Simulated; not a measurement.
# Direct or indirect: GaS (R-3m)

```
Ga S
1.0
     1.80182    1.04028    7.98931
    -1.80182    1.04028    7.98931
     0.00000   -2.08057    7.98931
Ga S
2 2
Direct
  0.05082 0.05082 0.05082
  0.94918 0.94918 0.94918
  0.76195 0.76195 0.76195
  0.23805 0.23805 0.23805
```

Method: PBE, independent particles, without spin-orbit coupling, line width 0.2 eV (Gaussian). The band structure gives a fundamental gap of 1.68 eV. The spectrum of vertical transitions near the edge:

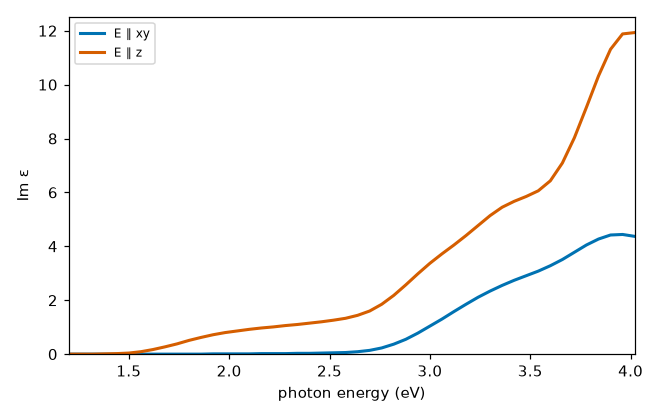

Q: Is the gap direct or indirect, and about where do vertical transitions set in?

A: Direct: the band path has its least direct gap at the fundamental one, 1.68 eV, and the curves rise from there. Lines are broadened by 0.2 eV, which spreads the edge. Along the first axis the transitions at the gap are weak, so the curve there climbs slowly.

What the underlying runs cost (PBE, GaS, 4 atoms, k-mesh 7×7×7, cutoff 420 eV), all on 2 threads of Arm Neoverse N1, shared host:

| run | dense mesh | wall time |
| --- | --- | --- |
| SCF and bands | – | 13 s |
| SCF and optical response | 10×10×10 | 24 min |

[Logs are printed without paths, hosts, clocks, repeated set-up lines and the standing remarks that a program may print on its own settings, such as how far it seeks lower states.]
